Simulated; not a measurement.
# Phonons of cubic BN

BN in the cubic space group F4̄3m, a = 3.580 Å. The plot shows phonons computed with LDA by finite displacements in a 4 × 4 × 4 supercell (a plane-wave cutoff of 420 eV and 12 × 12 × 12 k-points for the unit cell), at the computed lattice constants. The density of states beside it is slightly smoothed.

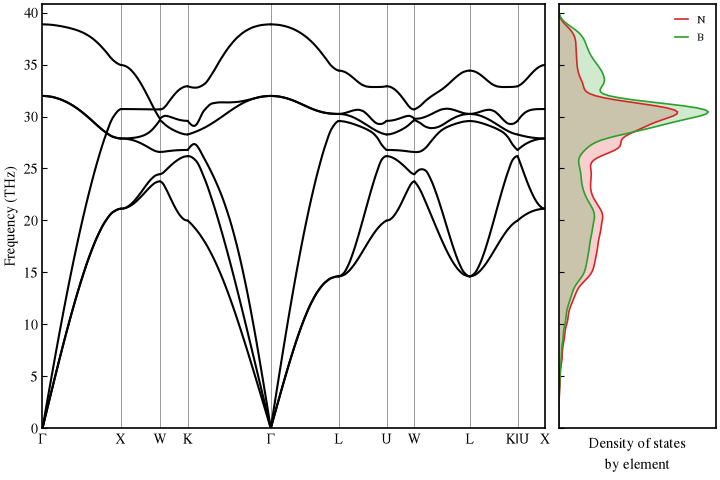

## Read from the plot

1. Which of the acoustic branches coincide along a line from Γ?
2. What is the highest frequency on the path, in THz and in meV?
3. What do the slopes of the acoustic branches at Γ tell?
4. How many atoms does the primitive cell hold, judging by the number of branches?

## Answers

1. Along Γ–X, for example, the two lowest branches coincide: they are the transverse acoustic pair, which reaches 21.13 THz at X.
2. 38.87 THz, which is 160.7 meV.
3. The slopes of the acoustic branches next to Γ give speeds of sound towards X of 11.1 km/s for the two transverse waves and 15.4 km/s for the longitudinal one.
4. Two: there are 6 branches, three for each atom.

Close to Γ the long-range electric field of the longitudinal optical vibrations matters: towards X the highest mode starts at 38.87 THz, while without that field no zone-centre mode would lie above 31.98 THz.

Run time: 2.6 min on 1 × NVIDIA GB200 (shared by up to 2 runs) with 18 threads of Arm Neoverse V2, shared host (finite-displacement phonons and thermal conductivity, LDA, BN, 2 atoms in the unit cell, k-mesh 12×12×12, cutoff 420 eV, supercell 4×4×4, third-order supercell 4×4×4, dense mesh 29×29×29).
